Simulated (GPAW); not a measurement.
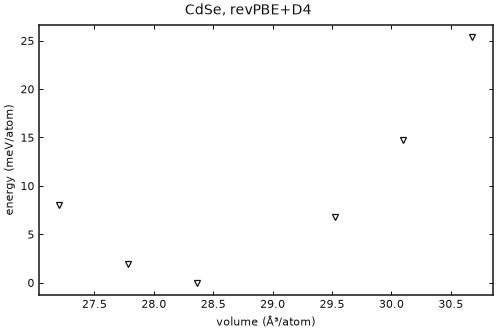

The plot gives the computed energy against volume for CdSe, space group F-43m (No. 216).

Cell as given: a = 4.342 Å, b = 4.342 Å, c = 4.342 Å, α = 60.00°, β = 60.00°, γ = 60.00°; 2 atoms.

How it was computed, with GPAW 26.7.0: PAW DFT in plane waves, on a grid or in atomic orbitals, no spin polarisation; energies at scaled volumes of the given cell, shape and fractions fixed, counted from the fit's minimum, third-order Birch-Murnaghan fit. Level: revPBE with D4.

- k mesh: 6×6×6
- occupations: Fermi–Dirac
- smearing width: 0.05 eV
- potentials: GPAW PAW data sets (gpaw data 1.2.1)
- wave cutoff: 600 eV
- program settings: basis pw

The point at volume 28.94 Å³/atom is left out of the plot. What does the calculation give there?

| volume (Å³/atom) | energy (meV/atom) |
| --- | --- |
| 28.94 | 1.76 |

Timing: the revPBE+D4 equation of state behind this (2 atoms in its input) took 26 s on one thread of AMD EPYC 9R45 (Zen 5). The host was shared with other jobs.
